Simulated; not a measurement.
## Screening in LiTaO3 (R3c)

Wanted: ε∞ of LiTaO3 (R3c) from perturbation theory, a sum over states and the RPA step of G0W0, with cost.

Calculated with an electronic-structure code; linear response on LDA, plane waves, PAW.

**1. Starting point**

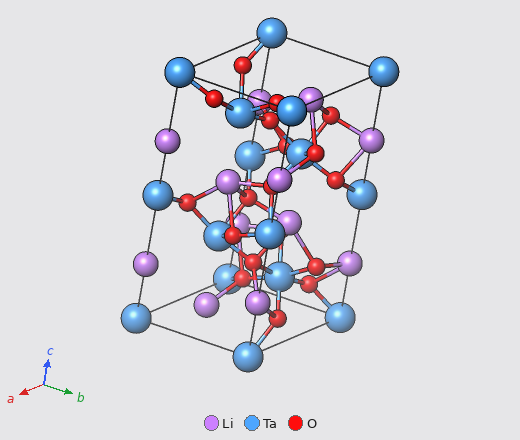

The cell as given, from a free direction (lithium purple, tantalum blue, oxygen red). This picture shows the conventional cell, with its axes. Bonds to atoms that aren't drawn are left out. Some periodic images of atoms are drawn too.

The cell and positions come from the Crystallography Open Database and are kept as given unless a step says otherwise. Spin-orbit coupling is left out unless a step names it. The default PAW set here is soft_2. Its files were made with PBE.

**2. Response to a homogeneous field**

ε∞ sets how strongly the crystal screens. Perturbation theory gives it with local fields and without a sum over empty bands.

This step: dielectric response by perturbation theory, LDA, plane waves, PAW.

Input file input.yaml:

```yaml
crystal:
  lattice:
    - [2.577, 1.4878316437, 4.5943333333]
    - [-2.577, 1.4878316437, 4.5943333333]
    - [0.0, -2.9756632874, 4.5943333333]
  atoms:
    - { symbol: Li, position: [0.2808, 0.2808, 0.2808] }
    - { symbol: Li, position: [0.7808, 0.7808, 0.7808] }
    - { symbol: Ta, position: [0.0009, 0.0009, 0.0009] }
    - { symbol: Ta, position: [0.5009, 0.5009, 0.5009] }
    - { symbol: O, position: [0.11927, 0.3637, 0.72643] }
    - { symbol: O, position: [0.72643, 0.11927, 0.3637] }
    - { symbol: O, position: [0.3637, 0.72643, 0.11927] }
    - { symbol: O, position: [0.22643, 0.8637, 0.61927] }
    - { symbol: O, position: [0.8637, 0.61927, 0.22643] }
    - { symbol: O, position: [0.61927, 0.22643, 0.8637] }
kpoints:
  mp_grid: { grid: [6, 6, 6] }
hamiltonian:
  xc: lda
scf:
  occupations: { method: fixed }
dielectric: {}
```

Started as:

```sh
$ dft run input.yaml --threads 3 --pin off --max-ram 92160MiB --backend cuda --events-out ev --progress --plain --runs-dir out --devices 1 --max-vram 13GiB  # rebuilt from the run's record
```

Numbers of over 12 decimals in the logs are rounded to 6 here.

Output:

```text
GPUs: using 1 of 1 available (devices: 1).
Engine: dft, x86_64-unknown-linux-gnu
Pseudopotentials: kind: paw
Pseudopotential: Li, paw, valence charge 3, recommended cutoff 420 eV (normal), Li.paw
Pseudopotential: Ta, paw, valence charge 13, recommended cutoff 420 eV (normal), Ta.paw
Pseudopotential: O, paw, valence charge 6, recommended cutoff 420 eV (normal), O.paw
Functional definition: SPW92
  exchange = slater_x
  correlation = pw_c
device memory: the entry about to start is reckoned to put 2.7 GiB on a device that reports 49.3 GiB free (of which the cap on the GPU budget leaves the run 13.0 GiB)
GPU FFT provider: cuFFT
GPU libraries: cuBLAS 13.8.2, cuFFT 12.4.0, cuSOLVER 12.3.4
Crystal: 10 atoms, lattice volume = 105.692 Å³
Basis set: ecut = 420 eV, 2079 PW (Γ), exchange–correlation on 80×80×80 points (8 copies of the dense FFT grid, shifted against one another)
Bands: 44, of which v1, the nominal top of the filled ones, is band 34 counted from 1 (33 counted from 0)
Symmetry: 6 space group operations
k-points: 68 of 216 (irreducible under 2 space group operations, time reversal used)
Non-local potential: Li, projectors of the file, l = 0: 3, l = 1: 2, l = 2: 1
Non-local potential: Ta, projectors of the file, l = 0: 3, l = 1: 2, l = 2: 2, l = 3: 1
Non-local potential: O, projectors of the file, l = 0: 2, l = 1: 2, l = 2: 1
PAW form: soft (Blöchl's): semilocal exchange-correlation on the pseudo side does not see the compensation charge
PAW frozen core: Ta, regenerated for the run's functional, and the local potential with it (the file was generated under x = pbe(κ = 0.804, μ = 0.219515), c = pbe(β = 0.066725))
PAW frozen core: O, regenerated for the run's functional, and the local potential with it (the file was generated under x = pbe(κ = 0.804, μ = 0.219515), c = pbe(β = 0.066725))
PAW one-centre angular grid: Li, 110 points (default); XC on 64 Gauss nodes
PAW one-centre angular grid: Ta, 590 points (default); XC on 64 Gauss nodes
PAW one-centre angular grid: O, 110 points (default); XC on 64 Gauss nodes
Initial density: superposition of atomic densities (neutral atoms: chi_scale 0, normalization atom), corrected by the library's trained network
Initial wavefunctions: pseudopotential atomic-orbital guess
GPU buffer pool allocated for 64000 grid points (all kernels)
GPU transforms: local potential and band sums: pruned to the plane-wave sphere, on 40×40×40
Functional: x = slater, c = lda
SCF iter   1: F=—  HF=-23112.874946 eV  |F-HF|=—  |Δ(HF+E_count)|=         —  Δρ=2.06e-2  dr2=4.29e-1  ethr=1.77e-3  ⟨swp⟩=5.0  Hψ=10966  notcnv=0  defer=517
preconditioner: auto → Resta (q_TF=auto, 2.535 Å⁻¹)  ε∞=5.2  [insulator: Δε(μ)=3.482 eV  Ē_g=12.227 eV  n_scr=26 (ndim 8)  ℏωp=25.0 eV  f_vac=0.018  ε∞_Penn≈5.2]
SCF iter   2: F=—  HF=-23112.773768 eV  |F-HF|=—  |Δ(HF+E_count)|=   1.01e-1  Δρ=6.54e-3  dr2=2.12e-2  ethr=6.30e-4  ⟨swp⟩=2.0  Hψ=4844  notcnv=0  defer=541
SCF iter   3: F=—  HF=-23112.767285 eV  |F-HF|=—  |Δ(HF+E_count)|=   6.48e-3  Δρ=2.35e-3  dr2=3.08e-3  ethr=3.12e-5  ⟨swp⟩=2.0  Hψ=4411  notcnv=0  defer=543
SCF iter   4: F=—  HF=-23112.766176 eV  |F-HF|=—  |Δ(HF+E_count)|=   1.11e-3  Δρ=4.59e-4  dr2=1.77e-4  ethr=4.53e-6  ⟨swp⟩=2.0  Hψ=5039  notcnv=0  defer=543
SCF iter   5: F=—  HF=-23112.765880 eV  |F-HF|=—  |Δ(HF+E_count)|=   2.95e-4  Δρ=5.91e-5  dr2=6.09e-6  ethr=2.61e-7  ⟨swp⟩=2.1  Hψ=4357  notcnv=0  defer=266
SCF iter   6: F=—  HF=-23112.766034 eV  |F-HF|=—  |Δ(HF+E_count)|=   1.54e-4  Δρ=2.03e-5  dr2=6.27e-7  ethr=8.95e-9  ⟨swp⟩=3.0  Hψ=4998  notcnv=0  defer=266
SCF iter   7: F=—  HF=-23112.766034 eV  |F-HF|=—  |Δ(HF+E_count)|=   1.68e-8  Δρ=3.71e-6  dr2=1.70e-8  ethr=9.23e-10  ⟨swp⟩=2.5  Hψ=4558  notcnv=0  defer=266
SCF iter   8: F=—  HF=-23112.766034 eV  |F-HF|=—  |Δ(HF+E_count)|=  3.67e-10  Δρ=5.87e-7  dr2=4.46e-10  ethr=2.50e-11  ⟨swp⟩=2.5  Hψ=5001  notcnv=0  defer=266
SCF iter   9: F=-23112.766034 eV  HF=-23112.766034 eV  |F-HF|=7.28e-12  |Δ(HF+E_count)|=  3.64e-11  Δρ=1.09e-7  dr2=1.44e-11  ethr=1.00e-12  ⟨swp⟩=10.7  Hψ=10300  notcnv=0
SCF 1 converged in 9 iterations: F = -23112.766034 eV  dr2 = 1.44e-11
  greatest PAW one-centre occupation: 1.000 electrons in one spin orbital (limit 2), on the Ta atom at site 3 (counted from 0), in its partial waves of l = 0
the response reads at least the filled bands of the reference SCF and the lowest empty band at each k-point, and that SCF's band table does not vouch for those bands. The notice of the band table in this run's record says why
device memory: the entry about to start is reckoned to put 0.7 GiB on a device that reports 52.1 GiB free (of which the cap on the GPU budget leaves the run 12.9 GiB)
NSCF: frozen V_eff on 1 k-points
device memory: the entry about to start is reckoned to put 0.7 GiB on a device that reports 52.0 GiB free (of which the cap on the GPU budget leaves the run 12.9 GiB)
NSCF: frozen V_eff on 1 k-points
device memory: the entry about to start is reckoned to put 0.7 GiB on a device that reports 51.5 GiB free (of which the cap on the GPU budget leaves the run 12.9 GiB)
NSCF: frozen V_eff on 1 k-points
device memory: the entry about to start is reckoned to put 0.7 GiB on a device that reports 51.5 GiB free (of which the cap on the GPU budget leaves the run 12.9 GiB)
NSCF: frozen V_eff on 1 k-points
device memory: the entry about to start is reckoned to put 0.7 GiB on a device that reports 51.0 GiB free (of which the cap on the GPU budget leaves the run 12.9 GiB)
NSCF: frozen V_eff on 1 k-points
device memory: the entry about to start is reckoned to put 0.1 GiB (of the 0.2 GiB reckoned in all, the device holds 0.1 GiB already) on a device that reports 51.0 GiB free (of which the cap on the GPU budget leaves the run 12.9 GiB)
device memory: the entry about to start is reckoned to put 2.1 GiB (of the 2.3 GiB reckoned in all, the device holds 0.1 GiB already) on a device that reports 50.9 GiB free (of which the cap on the GPU budget leaves the run 12.9 GiB)
DFPT response loops at Γ: preconditioner auto → none (the input reference at scf.mixing.eps_inf says where Resta's filter doesn't serve); β = 0.50; Broyden in place of MSR1
SCF converged after 9 iterations
Free energy (F): -23112.766034 eV
Harris-Foulkes:  -23112.766034 eV  (|F-HF|=7.28e-12)
Internal energy: -23112.766034 eV  (E = F + TS)
E sigma→0 (E₀):  -23112.766034 eV
Fermi energy:    7.314589 eV
--- Per-component energies (eV) ---
  E_band       = -607.174414
  E_kinetic    = 1816.852313
  E_local      = -4002.345947  (includes V_loc(G=0)·N_el)
  E_nonlocal   = 273.767779
  E_hartree    = 1389.491863
  E_xc         = -888.485735
  E_vxc        = -993.340761  (∫ρ·V_xc dr)
  E_paw        = -17218.736145  (= ΣΔE_a)
  E_vpaw       = -481.107051  (= ΣTr[D̂ρ^β])
  E_aug_tail   = 0.015459  (compensation charges beyond the density's cutoff)
  E_ewald      = -4484.424955
  E_core_change = 1.099334  (= ΣΔE_core)
  E_smearing   = -0.000000  (= −TS)
  E_closure    = 0.000000  (closes the sum)
  Σ components = -23112.766034   (vs F -23112.766034, Δ=0.00e0)
--- Band table (eV; the first three rows and the last of 68) ---
  k-point 0: bands = [... 30 lower, 6.8223, 6.9412, 7.2942, 7.2942, 11.0900, 11.0900, 11.4428, 13.1786, ... 6 higher]
  k-point 1: bands = [... 30 lower, 6.9317, 6.9933, 7.1624, 7.2319, 11.2240, 11.2476, 11.5927, 13.1882, ... 6 higher]
  k-point 2: bands = [... 30 lower, 6.8825, 6.9760, 7.1032, 7.2094, 11.5233, 11.6498, 12.1027, 12.8286, ... 6 higher]
  k-point 67: bands = [... 30 lower, 7.0102, 7.0102, 7.0102, 7.0102, 12.4671, 12.4671, 12.7705, 12.7705, ... 6 higher]
--- Dielectric response (ions clamped): 2 representative field directions + reference, on 68 of 216 k-points (Σ response iterations 17) ---
  k mesh reduced under 2 symmetry operations, with k and −k counted as one. Each operation leaves every solved perturbation unchanged. A smaller set is not considered because the run solves the response to a homogeneous field
  ε∞ (high-frequency dielectric tensor):
        5.054056    -0.000000     0.000000
        0.000000     5.054056     0.000000
        0.000000     0.000000     5.116411
  Born effective charges Z* (e; rows j = field, columns β = displacement):
    site 0:
         1.17172   -0.17234    0.00000
         0.17234    1.17172    0.00000
         0.00000   -0.00000    1.04243
    site 1:
         1.17172    0.17234    0.00000
        -0.17234    1.17172    0.00000
         0.00000    0.00000    1.04243
    site 2:
         7.22317    1.49538    0.00000
        -1.49538    7.22317   -0.00000
         0.00000    0.00000    7.17824
    site 3:
         7.22317   -1.49538    0.00000
         1.49538    7.22317    0.00000
         0.00000   -0.00000    7.17824
    site 4:
        -1.64079    0.17081    0.10160
         0.21801   -3.95581   -1.82957
         0.15396   -1.81823   -2.74022
    site 5:
        -3.20869   -1.12324    1.53366
        -1.07604   -2.38791    1.00278
         1.49765    1.04245   -2.74022
    site 6:
        -3.54542    0.88163   -1.63526
         0.92883   -2.05118    0.82680
        -1.65161    0.77578   -2.74022
    site 7:
        -3.54542   -0.88163    1.63526
        -0.92883   -2.05118    0.82680
         1.65161    0.77578   -2.74022
    site 8:
        -1.64079   -0.17081   -0.10160
        -0.21801   -3.95581   -1.82957
        -0.15396   -1.81823   -2.74022
    site 9:
        -3.20869    1.12324   -1.53366
         1.07604   -2.38791    1.00278
        -1.49765    1.04245   -2.74022
  Z* charge neutrality: 1.170e-4 e pre-enforcement
  k-mesh period / interband length: 32.8 Å / 1.53 Å = 21.43 at k = (0.0000, 0.0000, 0.0000), direct gap 3.796 eV — 14 or more, which is no proof of convergence
```

Run time: 25 s. Hardware: 1 × NVIDIA H100 80GB HBM3 (shared by 6 runs) with 3 threads of AMD EPYC 7R13 (Zen 3), shared host; peak memory 1.8 GiB.

One over ε∞ averages 0.20, somewhat under the quarter of exact exchange in PBE0.

High-frequency dielectric tensor:

```
5.05 0.00 0.00
0.00 5.05 0.00
0.00 0.00 5.12
```

Born effective charge (e), principal values of the symmetric part by kind of site:

```
atom  atoms with these values    low  middle   high   mean
 Li1                        2   1.04    1.17   1.17   1.13
 Ta3                        2   7.18    7.22   7.22   7.21
  O5                        6  -5.29   -1.63  -1.43  -2.78
```

In full for Ta3:

```
 7.22  1.50  0.00
-1.50  7.22  0.00
 0.00  0.00  7.18
```

**3. Independent-particle spectrum**

The independent-particle spectrum shows where the oscillator strength lies, before excitons and local fields.

This step: independent-particle optics on LDA, plane waves, PAW.

Changes to input.yaml since step 2:

```diff
@@ -22,2 +22,4 @@
   occupations: { method: fixed }
-dielectric: {}
+  n_extra_bands: 72
+output:
+  optics: { e_range: [0, 25], de: 0.1, sigma: 0.2 }
```

Output:

```text
[...]
GPUs: using 1 of 1 available (devices: 1).
[...]
GPU FFT provider: cuFFT
GPU libraries: cuBLAS 13.8.2, cuFFT 12.4.0, cuSOLVER 12.3.4
Crystal: 10 atoms, lattice volume = 105.692 Å³
Basis set: ecut = 420 eV, 2079 PW (Γ)
Bands: 106, of which v1, the nominal top of the filled ones, is band 34 counted from 1 (33 counted from 0)
Symmetry: 6 space group operations
[...]
k-points: 32 of 216 (time reversal used)
[...]
GPU buffer pool allocated for 64000 grid points (all kernels)
[...]
SCF iter   1: F=—  HF=-23112.874112 eV  |F-HF|=—  |Δ(HF+E_count)|=         —  Δρ=2.05e-2  dr2=4.26e-1  ethr=1.77e-3  ⟨swp⟩=4.0  Hψ=11959  notcnv=0  defer=2158
[...]
SCF iter   9: F=-23112.766031 eV  HF=-23112.766031 eV  |F-HF|=7.28e-12  |Δ(HF+E_count)|=    0.00e0  Δρ=5.98e-8  dr2=3.45e-12  ethr=1.00e-12  ⟨swp⟩=12.2  Hψ=23841  notcnv=0
SCF 1 converged in 9 iterations: F = -23112.766031 eV  dr2 = 3.45e-12
[...]
Optics k sum: 0 of 32 k-points
Optics k sum: 2 of 32 k-points
[...]
Optics k sum: 32 of 32 k-points
[...]
SCF converged after 9 iterations
Free energy (F): -23112.766031 eV
[...]
Internal energy: -23112.766031 eV  (E = F + TS)
E sigma→0 (E₀):  -23112.766031 eV
Fermi energy:    7.314588 eV
[...]
--- Band table (eV; the first three rows and the last of 32) ---
  k-point 0: bands = [... 30 lower, 6.8223, 6.9412, 7.2942, 7.2942, 11.0900, 11.0900, 11.4428, 13.1786, ... 68 higher]
  k-point 1: bands = [... 30 lower, 6.9317, 6.9933, 7.1624, 7.2319, 11.2240, 11.2476, 11.5927, 13.1882, ... 68 higher]
  k-point 2: bands = [... 30 lower, 6.8825, 6.9760, 7.1032, 7.2094, 11.5233, 11.6498, 12.1027, 12.8286, ... 68 higher]
  k-point 31: bands = [... 30 lower, 7.0102, 7.0102, 7.0102, 7.0102, 12.4671, 12.4671, 12.7705, 12.7705, ... 68 higher]
```

The job ended after 34 s (1 × NVIDIA H100 80GB HBM3 (shared by 6 runs) with 3 threads; peak memory 2 GiB; 61 s of CPU time).

Numbers from this step:

```
ε∞ without local fields (xx, yy, zz)                                   : 5.449, 5.449, 5.329
electrons in the f-sum (xx, yy, zz)                                    : 50.50, 50.50, 50.50
bands in the explicit sum (the static value is completed to all bands) : 106
```

The sum gives ε∞ = 5.45 and 5.33 without local fields.

The ε₂ has structure finer than the step of the table below, so its rows give means over 2.5 eV, whole bins alone (the curve runs from 0 to 25 eV). Peaks (eV: height): xx=yy 5.60: 8.90, 9.20: 4.64; zz 4.70: 10.1, 5.90: 8.30, 9.20: 5.46.

Independent particles, no local fields, Gaussian width 0.2 eV. The ε₂ by photon energy; means over each step:

```csv
photon energy (eV),xx=yy,zz
2.5,0.00637,0.00154
5.0,6.58,6.36
7.5,3.03,2.76
10.0,3.94,4.05
12.5,2.69,2.56
15.0,1.79,1.62
17.5,1.59,1.65
20.0,1.36,1.40
22.5,0.824,0.758
```

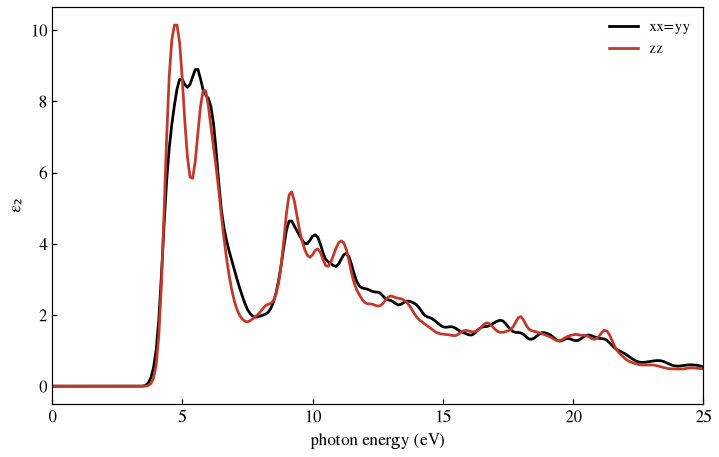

ε₂ against photon energy.

The loss function has structure finer than the step of the table below, so its rows give means over 2 eV, whole bins alone (the curve runs from 0 to 25 eV). Peaks (eV: height): xx=yy 7.4: 0.386, 22.5: 1.45, 23.8: 1.47; zz 7.1: 0.432, 22.6: 1.64.

Independent particles, no local fields, Gaussian width 0.2 eV. The loss function by photon energy; means over each step:

```csv
photon energy (eV),xx=yy,zz
2,0,0
4,0.0213,0.0230
6,0.148,0.170
8,0.247,0.224
10,0.225,0.225
12,0.342,0.364
14,0.469,0.511
16,0.577,0.557
18,0.625,0.576
20,0.710,0.693
22,1.11,1.17
24,1.31,1.32
```

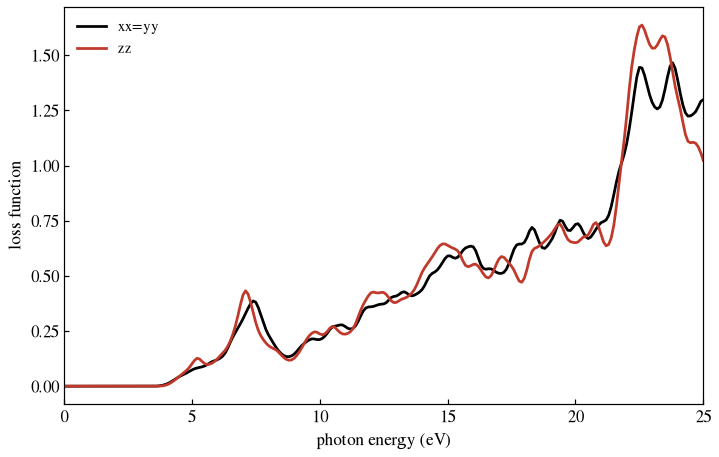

Loss function against photon energy.

Independent particles, no local fields, Gaussian width 0.2 eV. The ε₁ by photon energy:

```csv
photon energy (eV),xx=yy,zz
0,5.41,5.29
2,5.89,5.76
4,10.6,10.7
6,1.39,1.18
8,2.15,2.65
10,1.49,1.40
12,0.324,0.155
14,0.107,-7.8e-4
16,0.451,0.638
18,0.244,0.423
20,0.295,0.371
22,-0.0666,-0.187
24,0.299,0.370
```

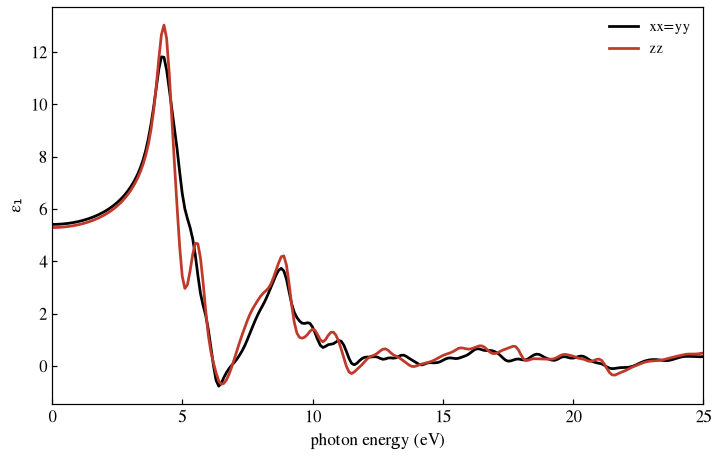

ε₁ against photon energy.

**4. RPA screening from the G0W0 run**

Now the one-shot GW correction: screening in the RPA, then the self-energy of the levels asked for.

This step: G0W0 on LDA, plane waves, PAW.

Changes to input.yaml since step 3:

```diff
@@ -17,3 +17,3 @@
 kpoints:
-  mp_grid: { grid: [6, 6, 6] }
+  mp_grid: { grid: [4, 4, 4] }
 hamiltonian:
@@ -22,4 +22,7 @@
   occupations: { method: fixed }
-  n_extra_bands: 72
-output:
-  optics: { e_range: [0, 25], de: 0.1, sigma: 0.2 }
+gw:
+  n_empty_bands: 579
+  ecut_chi: 180.0
+  qp_bands: [v3, c3]
+  qp_kpoints: band_edges
+  screening: { model: contour_deformation }
```

Output:

```text
GPUs: using 1 of 1 available (devices: 1).
[...]
GPU FFT provider: cuFFT
GPU libraries: cuBLAS 13.8.2, cuFFT 12.4.0, cuSOLVER 12.3.4
Crystal: 10 atoms, lattice volume = 105.692 Å³
Basis set: ecut = 420 eV, 2079 PW (Γ)
Bands: 44, of which v1, the nominal top of the filled ones, is band 34 counted from 1 (33 counted from 0)
Symmetry: 6 space group operations
[...]
k-points: 13 of 64 (time reversal used)
[...]
1    33      7.1213   -25.5795     4.3981   -20.5486  0.7379     6.4821     6.4886  root
[...]
12    34      7.0103   -25.6352     4.4100   -20.5837  0.7380     6.3621     6.3689  root
    12    35     12.4670   -13.8299    -5.1378   -20.1026  0.7777    13.6219    13.6018  root
    12    36     12.4670   -13.8299    -5.1378   -20.1026  0.7777    13.6219    13.6018  root
    12    37     12.7704   -15.0356    -5.1859   -21.4110  0.7665    13.9844    13.9598  root
[key lines of the parts left out:]
SCF converged after 7 iterations
Free energy (F): -23112.765762 eV
Fermi energy:    7.294415 eV
```

Run time: 72 s. Hardware: 1 × NVIDIA H100 80GB HBM3 (shared by 6 runs) with 3 threads; peak memory 2.1 GiB.

This step gave:

```yaml
bands_summed: 613
rpa_eps_infinity_on_this_mesh_eigenvalues: 4.911, 4.911, 5.009
plane_waves_in_the_screening_matrix: 563
g0w0_gap_on_the_mesh: 5.534 eV
k_of_the_valence_top: 0, 0, 0
k_of_the_conduction_bottom: 0, 0, 0
starting_gap_on_the_mesh: 3.795 eV
least_direct_g0w0_gap_on_the_computed_points: 5.534 eV
```

The gap on the mesh goes from 3.80 eV to 5.53 eV, a correction of +1.74 eV. Between the two edge states, bare exchange in place of the xc potential would open the gap by 10.93 eV, and correlation takes back 9.20 eV.

Mean over the mesh in bins of 0.25 1/Å. Table of static inverse dielectric function, diagonal by length of q+G:

```csv
length of q+G (Å⁻¹),"static inverse dielectric function, diagonal"
0.36,0.228
0.74,0.311
1.26,0.441
1.76,0.566
2.25,0.671
2.75,0.755
3.25,0.814
3.75,0.857
4.25,0.889
4.75,0.914
5.25,0.935
5.76,0.952
6.25,0.965
6.75,0.976
```

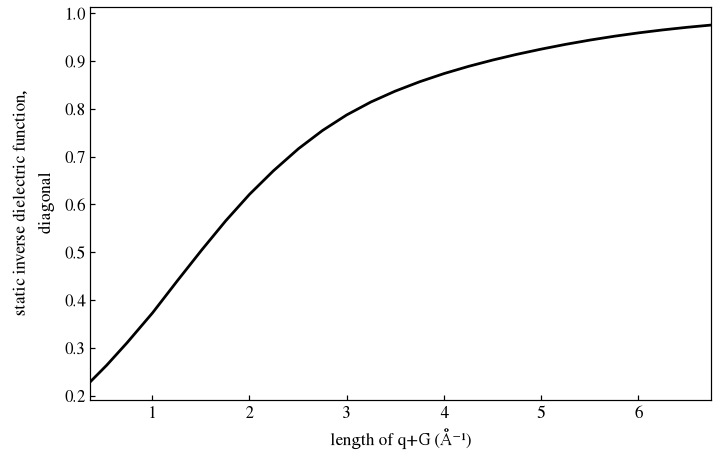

Static inverse dielectric function, diagonal against length of q+G.

**5. The values together**

Times are wall times on 1 × NVIDIA H100 80GB HBM3 (shared by 6 runs) with 3 threads of AMD EPYC 7R13 (Zen 3), shared host, good to a factor of about two.

| method | mesh | ε∞, low | middle | high | mean | time |
| --- | --- | --- | --- | --- | --- | --- |
| perturbation theory (local fields and xc kernel) | 6×6×6 | 5.05 | 5.05 | 5.12 | 5.07 | 25 s |
| sum over states (no local fields) | 6×6×6 | 5.33 | 5.45 | 5.45 | 5.41 | 34 s |
| RPA with local fields, on the GW mesh | 4×4×4 | 4.91 | 4.91 | 5.01 | 4.94 | 72 s |

**6. Outcome**

| Property | Result |
| --- | --- |
| perturbation theory (local fields and xc kernel) | 5.05, 5.05, 5.12 |
| sum over states (no local fields) | 5.33, 5.45, 5.45 |
| RPA with local fields, on the GW mesh | 4.91, 4.91, 5.01 |

What this shows: Mean Born effective charge: Li1 1.13, Ta3 7.21, O5 -2.78 e. The most distinct maxima of the ε₂ (xx=yy) lie at 5.6 and 9.2 eV, the highest at 5.6 eV. Distinct peaks of the loss function (xx=yy) stand at 7.4, 22.5 and 23.8 eV; the one at 23.8 eV is strongest. The sum without local fields gives 5.41 in the mean against 5.07 by perturbation theory; local fields lower ε∞ and the xc kernel gives part of it back, though the sum also carries the error of its own mesh. The RPA values on the 4×4×4 mesh average 0.97 times those of perturbation theory (means 4.94 and 5.07). Without the xc kernel RPA should lie a little lower, and the mean does, by little. LDA usually puts the gap too low, which tends to raise ε∞. Ions are clamped, so the lattice part of the static constant is not in these numbers.

[Paths, hosts, dates, memory and timing lines, banners, echoed tables and standing remarks are left out of the program output.]

[Logs are printed without paths, hosts, clocks, repeated set-up lines and the standing remarks that a program may print on its own settings, such as how far it seeks lower states.]

[Runs of the session that timed out or met a known fault of the program may be left out.]

[Cells called generated may have been cut or substituted from an entry of the Crystallography Open Database or the Materials Project.]

[Hosts, paths, dates, database ids (printed as entryN), source tags and the programs' standing remarks are cut or masked in the printed files.]
